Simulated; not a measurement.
# C3H4ClSi radical: one molecule under many settings, part 2 of 2

Gaussian basis; the settings change from run to run. Earlier steps stand in the parts before.

**6. RPBE/def2-TZVP**

This run has high accuracy.

in.yaml

```yaml
crystal:
  periodic: [false, false, false]
  atoms:
    - {symbol: C, position_ang: [2.706567, -1.363582, 0.002669]}
    - {symbol: C, position_ang: [1.791478, -0.572803, -0.082278]}
    - {symbol: Si, position_ang: [0.377367, 0.581197, -0.146699]}
    - {symbol: C, position_ang: [-1.186786, -0.296413, 0.309828]}
    - {symbol: Cl, position_ang: [0.241499, 1.310621, -2.061506]}
    - {symbol: H, position_ang: [0.675087, 1.724079, 0.744325]}
    - {symbol: H, position_ang: [-1.108745, -0.693567, 1.324994]}
    - {symbol: H, position_ang: [-2.034885, 0.390227, 0.266127]}
    - {symbol: H, position_ang: [-1.372979, -1.126156, -0.374558]}
basis:
  gaussian: {orbitals: def2-TZVP}
magnetization: {spin_polarized: true, initial_magnetization: 1}
hamiltonian: {xc: {name: RPBE}}
accuracy: high
output: {forces: true}
```

Launch:

```bash
> dft run in.yaml --threads 4 --pin off --events-out ev --progress --plain --max-ram 10444MiB
```

Output (excerpt; [...] marks lines left out):

```text
Functional definition: RPBE
  name "RPBE"
  cite "Hammer, Hansen & Nørskov, Phys. Rev. B 59, 7413 (1999) doi:10.1103/PhysRevB.59.7413"
  cite "Perdew, Burke & Ernzerhof, Phys. Rev. Lett. 77, 3865 (1996) doi:10.1103/PhysRevLett.77.3865"
[...]
3286 factors; integrals over basis functions are off by at most 1.6e-8 eV
[...]
mean field -23573.52742926 eV, -866.3111543144 hartree, gradient 8.3e-8 eV, S^2 0.770038; 8 other end points of the search recorded, 0 dependent functions left out
[...]
reference -23573.52743305 eV, -866.3111544540 hartree; 27, 26 occupied and 164, 165 virtual orbitals, 3286 factors
Total energy: -23573.52743305 eV, -866.3111544540 hartree
Atom 0 at     2.706567    -1.363582     0.002669 Å, force     1.250102    -1.091322     0.137471 eV/Å
Atom 1 at     1.791478    -0.572803    -0.082278 Å, force    -0.923628     0.861811    -0.121205 eV/Å
Atom 2 at     0.377367     0.581197    -0.146699 Å, force     0.080938     0.074959     0.153554 eV/Å
Atom 3 at    -1.186786    -0.296413     0.309828 Å, force    -0.141115    -0.071641     0.054876 eV/Å
Atom 4 at     0.241499     1.310621    -2.061506 Å, force    -0.023678     0.200818    -0.462444 eV/Å
Atom 5 at     0.675087     1.724079     0.744325 Å, force     0.045949     0.177025     0.143520 eV/Å
Atom 6 at    -1.108745    -0.693567     1.324994 Å, force     0.000785    -0.103559     0.251875 eV/Å
Atom 7 at    -2.034885     0.390227     0.266127 Å, force    -0.225039     0.161323    -0.002789 eV/Å
Atom 8 at    -1.372979    -1.126156    -0.374558 Å, force    -0.064315    -0.209414    -0.154857 eV/Å
Dipole moment:    -0.271190    -0.067983     0.229796 e Å
```

It took 15 s on 4 threads of Arm Neoverse V2, shared host; peak memory 1 GiB.

Largest force 1.665 eV/Å, dipole 1.74 D, ⟨S²⟩ 0.770.

**7. CAM-B3LYP/cc-pVTZ-DK**

Options: charge +1, multiplicity 1, atoms shaken by 0.03 Å, a point charge of 0.50 e beside it, relativity set to scalar, high accuracy.

in.yaml

```yaml
crystal:
  periodic: [false, false, false]
  atoms:
    - {symbol: C, position_ang: [2.697224, -1.377888, 0.039826]}
    - {symbol: C, position_ang: [1.805717, -0.551371, -0.091287]}
    - {symbol: Si, position_ang: [0.418545, 0.538916, -0.186862]}
    - {symbol: C, position_ang: [-1.246475, -0.306211, 0.353785]}
    - {symbol: Cl, position_ang: [0.275191, 1.347942, -2.117628]}
    - {symbol: H, position_ang: [0.642243, 1.689842, 0.750924]}
    - {symbol: H, position_ang: [-1.065401, -0.673556, 1.349165]}
    - {symbol: H, position_ang: [-2.019675, 0.446241, 0.291184]}
    - {symbol: H, position_ang: [-1.395049, -1.096688, -0.393633]}
basis:
  gaussian: {orbitals: cc-pVTZ-DK, point_charges: [{charge: 0.50, position_ang: [7.284, -0.779, -0.616]}]}
total_charge: 1
hamiltonian: {xc: {name: CAM-B3LYP}, pseudopotentials: {relativity: scalar}}
accuracy: high
output: {forces: true}
```

Launched as before.

Output (excerpt; [...] marks lines left out):

```text
Functional definition: CAM-B3LYP
  name "CAM-B3LYP"
  cite "Yanai, Tew & Handy, Chem. Phys. Lett. 393, 51 (2004) doi:10.1016/j.cplett.2004.06.011"
  cite "Iikura, Tsuneda, Yanai & Hirao, J. Chem. Phys. 115, 3540 (2001) doi:10.1063/1.1383587"
  cite "Becke, Phys. Rev. A 38, 3098 (1988) doi:10.1103/PhysRevA.38.3098"
  cite "Lee, Yang & Parr, Phys. Rev. B 37, 785 (1988) doi:10.1103/PhysRevB.37.785"
  cite "Vosko, Wilk & Nusair, Can. J. Phys. 58, 1200 (1980) doi:10.1139/p80-159"
[...]
  # Exact exchange under (alpha + beta erf(omega r))/r, Becke's under what is left of 1/r.
[...]
3663 factors; integrals over basis functions are off by at most 4.5e-9 eV
587 factors; integrals over basis functions are off by at most 2.2e-9 eV
[...]
mean field -23617.11116516 eV, -867.9128270669 hartree, gradient 3.2e-8 eV, S^2 0.000000; 8 other end points of the search recorded, 0 dependent functions left out
[...]
Total energy: -23617.11118628 eV, -867.9128278429 hartree
Relativity: scalar
Atom 0 at     2.697224    -1.377888     0.039826 Å, force     4.857312    -3.800725     0.801486 eV/Å
Atom 1 at     1.805717    -0.551371    -0.091287 Å, force    -4.844921     2.932366    -0.554460 eV/Å
Atom 2 at     0.418545     0.538916    -0.186862 Å, force    -0.188729     2.182424    -1.748006 eV/Å
Atom 3 at    -1.246475    -0.306211     0.353785 Å, force    -0.014530    -0.966512    -0.599273 eV/Å
Atom 4 at     0.275191     1.347942    -2.117628 Å, force    -0.059395    -0.590962     1.322281 eV/Å
Atom 5 at     0.642243     1.689842     0.750924 Å, force     0.034472    -0.165741     0.125980 eV/Å
Atom 6 at    -1.065401    -0.673556     1.349165 Å, force     0.016844    -0.153974     0.362816 eV/Å
Atom 7 at    -2.019675     0.446241     0.291184 Å, force     0.071548     0.448002    -0.021606 eV/Å
Atom 8 at    -1.395049    -1.096688    -0.393633 Å, force     0.008654     0.139699     0.317666 eV/Å
Dipole moment:    -0.657703    -0.214336     0.644853 e Å
```

It took 37 s on 4 threads of Arm Neoverse V2, shared host; peak memory 1.5 GiB.

Largest force 6.219 eV/Å.

**8. r2SCAN0/6-31G**

Options: charge +1, multiplicity 1, D3(BJ) with three-body dispersion.

in.yaml

```yaml
crystal:
  periodic: [false, false, false]
  atoms:
    - {symbol: C, position_ang: [2.706567, -1.363582, 0.002669]}
    - {symbol: C, position_ang: [1.791478, -0.572803, -0.082278]}
    - {symbol: Si, position_ang: [0.377367, 0.581197, -0.146699]}
    - {symbol: C, position_ang: [-1.186786, -0.296413, 0.309828]}
    - {symbol: Cl, position_ang: [0.241499, 1.310621, -2.061506]}
    - {symbol: H, position_ang: [0.675087, 1.724079, 0.744325]}
    - {symbol: H, position_ang: [-1.108745, -0.693567, 1.324994]}
    - {symbol: H, position_ang: [-2.034885, 0.390227, 0.266127]}
    - {symbol: H, position_ang: [-1.372979, -1.126156, -0.374558]}
basis:
  gaussian: {orbitals: 6-31G}
total_charge: 1
hamiltonian: {xc: {name: r2SCAN0}, dispersion: d3bjatm}
```

Same command.

Output (excerpt; [...] marks lines left out):

```text
Functional definition: r2SCAN0
  name "r2SCAN0"
  cite "Bursch, Neugebauer, Ehlert & Grimme, J. Chem. Phys. 156, 134105 (2022) doi:10.1063/5.0086040"
  cite "Furness, Kaplan, Ning, Perdew & Sun, J. Phys. Chem. Lett. 11, 8208 (2020) doi:10.1021/acs.jpclett.0c02405"
  cite "Furness, Kaplan, Ning, Perdew & Sun, J. Phys. Chem. Lett. 11, 9248 (2020) doi:10.1021/acs.jpclett.0c03077"
  parent r2scan
[...]
789 factors; integrals over basis functions are off by at most 2.0e-4 eV
[...]
mean field -23553.23961910 eV, -865.5655910426 hartree, gradient 1.7e-5 eV, S^2 0.000000; 4 other end points of the search recorded, 0 dependent functions left out
reference -23553.23962570 eV, -865.5655912854 hartree; 26, 26 occupied and 35, 35 virtual orbitals, 789 factors
Total energy: -23553.32056210 eV, -865.5685656430 hartree
```

Run time: 2.4 s. Hardware: 4 threads of Arm Neoverse V2, shared host.

**9. HF/aug-pcseg-2**

This run has restricted open-shell orbitals, relativity set to none.

in.yaml, as its differences from that of step 8:

```diff
@@ -13,4 +13,4 @@
 basis:
-  gaussian: {orbitals: 6-31G}
-total_charge: 1
-hamiltonian: {xc: {name: r2SCAN0}, dispersion: d3bjatm}
+  gaussian: {orbitals: aug-pcseg-2}
+magnetization: {spin_polarized: false, initial_magnetization: 1}
+hamiltonian: {xc: {name: HF}, pseudopotentials: {relativity: none}}
```

Launched as before.

Output:

```text
Functional definition: HF
  name "HF"
  cite "Fock, Z. Phys. 61, 126 (1930) doi:10.1007/BF01340294"
  parent pbe
  exchange = exact_x
  correlation = 0
1856 factors; their error is unknown
mean field evaluation 1: about -23514.4865 eV, gradient 3.4e1 eV
mean field evaluation 2: about -23518.3122 eV, gradient 1.4e1 eV
mean field evaluation 4: about -23519.3451 eV, gradient 2.3e0 eV
mean field evaluation 8: about -23519.3801 eV, gradient 2.0e-1 eV
mean field evaluation 16: about -23519.9320 eV, gradient 3.7e-3 eV
mean field evaluation 32: about -23518.1186 eV, gradient 2.3e1 eV
mean field evaluation 64: about -23519.3087 eV, gradient 1.1e1 eV
mean field evaluation 96: about -23519.7579 eV, gradient 3.1e-1 eV
mean field evaluation 128: about -23512.5459 eV, gradient 2.7e1 eV
mean field evaluation 160: about -23514.6341 eV, gradient 1.1e1 eV
mean field -23519.93203130 eV, -864.3415597677 hartree, gradient 4.2e-5 eV, S^2 0.750000; 2 other end points of the search recorded, 0 dependent functions left out
reference -23519.93203130 eV, -864.3415597677 hartree; 27, 26 occupied and 303, 304 virtual orbitals, 1856 factors
Total energy: -23519.93203130 eV, -864.3415597677 hartree
```

Wall time 41 s (4 threads of Arm Neoverse V2, shared host); peak memory 1.9 GiB.

**10. PBE0/cc-pVTZ**

This run has charge +1, multiplicity 1, relativity set to scalar.

in.yaml, as its differences from that of step 9:

```diff
@@ -13,4 +13,4 @@
 basis:
-  gaussian: {orbitals: aug-pcseg-2}
-magnetization: {spin_polarized: false, initial_magnetization: 1}
-hamiltonian: {xc: {name: HF}, pseudopotentials: {relativity: none}}
+  gaussian: {orbitals: cc-pVTZ}
+total_charge: 1
+hamiltonian: {xc: {name: PBE0}, pseudopotentials: {relativity: scalar}}
```

Same command.

Output (excerpt; [...] marks lines left out):

```text
Functional definition: PBE0
  name "PBE0"
  cite "Adamo & Barone, J. Chem. Phys. 110, 6158 (1999) doi:10.1063/1.478522"
  cite "Perdew, Burke & Ernzerhof, Phys. Rev. Lett. 77, 3865 (1996) doi:10.1103/PhysRevLett.77.3865"
  parent pbe
[...]
1342 factors; their error is unknown
[...]
mean field -23601.55136489 eV, -867.3410149537 hartree, gradient 2.0e-5 eV, S^2 0.000000; 4 other end points of the search recorded, 0 dependent functions left out
reference -23601.55139506 eV, -867.3410160622 hartree; 26, 26 occupied and 188, 188 virtual orbitals, 1342 factors
Total energy: -23601.55139506 eV, -867.3410160622 hartree
Relativity: scalar
```

Run time: 5.5 s. Hardware: 4 threads of Arm Neoverse V2, shared host; peak memory 0.59 GiB.

**11. The runs in one table**

```
               level  charge  multiplicity              geometry  functions  energy (eV)   time
   B3LYP/aug-pcseg-2       0             2               relaxed        330   -23577.240   34 s
    BLYP/def2-mTZVPP       1             1               relaxed        131   -23562.803    6 s
      B3LYP5/pcseg-2       0             4                shaken        214   -23566.622   26 s
 wB97M-V/aug-cc-pVDZ       0             2               relaxed        159   -23571.036   47 s
      RPBE/def2-TZVP       0             2               relaxed        191   -23573.527   15 s
CAM-B3LYP/cc-pVTZ-DK       1             1  shaken, point charge        214   -23617.111   37 s
       r2SCAN0/6-31G       1             1               relaxed         61   -23553.321  2.4 s
      HF/aug-pcseg-2       0             2               relaxed        330   -23519.932   41 s
        PBE0/cc-pVTZ       1             1               relaxed        214   -23601.551  5.5 s
```

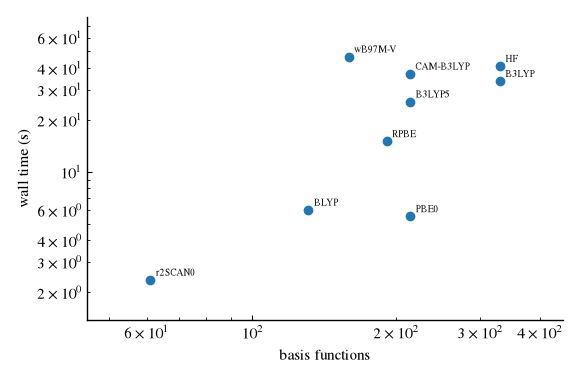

Wall time against the number of basis functions (shared host).

**12. Results**

This closing draws on all 2 parts.

| quantity | value |
| --- | --- |
| runs | 9 |
| quickest | r2SCAN0/6-31G, 2.4 s |
| slowest | wB97M-V/aug-cc-pVDZ, 47 s |
| spread of total energies, same state and geometry | 57.3 eV |
| dipole, same state and geometry | 1.74 to 1.83 D |

**Reading.** wB97M-V/aug-cc-pVDZ took 20 times as long as r2SCAN0/6-31G. The jobs differ in tasks and options as well as level. Total energies at one charge and spin differ by 57 eV between levels, so only differences within one level mean anything. At the PBE0-D4/def2-TZVP geometry and in the same state, the sound runs without point charges leave forces up to 1.67 eV/Å (RPBE/def2-TZVP). At that geometry and state the dipole changes by 5 % between the lowest and highest value.
